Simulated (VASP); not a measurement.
# How the atoms of SnS₂ vibrate

SnS₂ (space group P3̄m1, No. 164), with a = 3.702 Å and c = 6.947 Å. Drawn are three of the zone-centre modes. The arrows give direction and relative size of each atom's displacement. Modes computed with PBE in VASP (8 × 8 × 4 k-points).

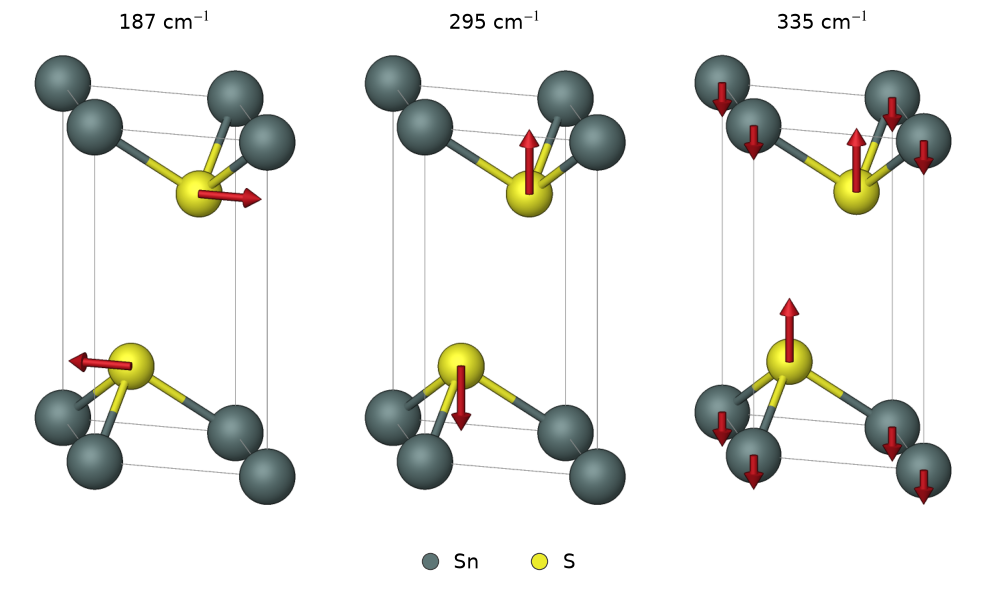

The mode at 187 cm⁻¹ is twofold, so the motion can also point elsewhere; in it the Sn atom stays at rest and the S atoms move. The mode at 295 cm⁻¹: only S atoms move. The mode at 335 cm⁻¹: S has 65 % of the kinetic energy.

Its layers are held together partly by dispersion forces, which PBE leaves out, so spacings and soft modes between them are uncertain.

Run time: 6.9 min on 4 MPI ranks of AMD EPYC 9R45 (Zen 5), shared host (VASP, finite displacements and strains, PBE, SnS2, 3 atoms, k-mesh 8×8×4, cutoff 650 eV).
